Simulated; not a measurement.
# Phonon branches of Li₂O

Li₂O, cubic, space group Fm3̄m (No. 225); a = 4.571 Å. Frequencies computed with r²SCAN by linear response on a 4 × 4 × 4 mesh of wavevectors (a plane-wave cutoff of 500 eV and 8 × 8 × 8 k-points), at the computed lattice constants. The density of states is smoothed a little.

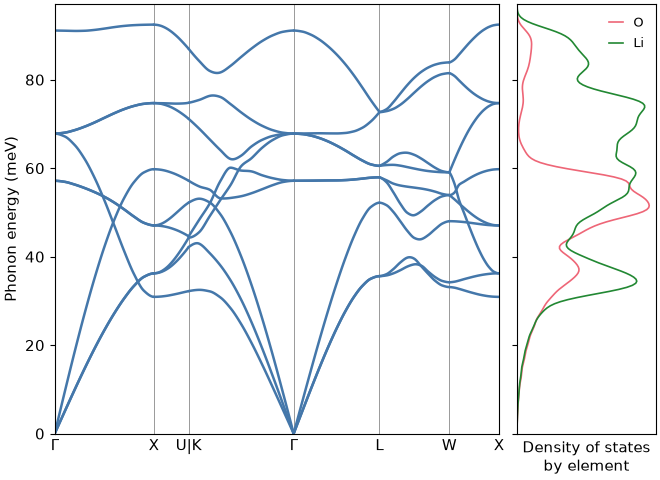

The primitive cell holds three atoms, which makes nine branches: three acoustic ones and six optical ones. On the lines shown the spectrum ends at 92.5 meV, at X. The slopes of the acoustic branches next to Γ give speeds of sound towards X of 5.5 km/s for the two transverse waves and 10.3 km/s for the longitudinal one. Close to Γ the long-range electric field of the longitudinal optical vibrations matters: towards X the highest mode starts at 91.1 meV, while without that field no zone-centre mode would lie above 67.8 meV.

| point | frequencies (meV) |
| --- | --- |
| Γ | 0.0 (3×), 57.2 (2×), 67.8 (3×), 91.1 |
| X | 30.9, 36.2 (2×), 47.1 (2×), 59.8, 74.7 (2×), 92.5 |
| U, K | 32.2, 42.2, 44.3, 44.6, 52.2, 57.2, 71.1, 74.8, 87.0 |
| L | 35.6 (2×), 52.2, 57.9 (2×), 60.5 (2×), 72.7, 72.7 |
| W | 33.1, 34.2, 48.0, 53.9 (2×), 59.1 (2×), 81.5, 83.9 |

Cost of the run (DFPT phonons, r2SCAN, Li2O, 3 atoms, k-mesh 8×8×8, cutoff 500 eV, q-mesh 4×4×4): 2.6 min of wall time on 4 threads of Arm Neoverse V1, shared host.
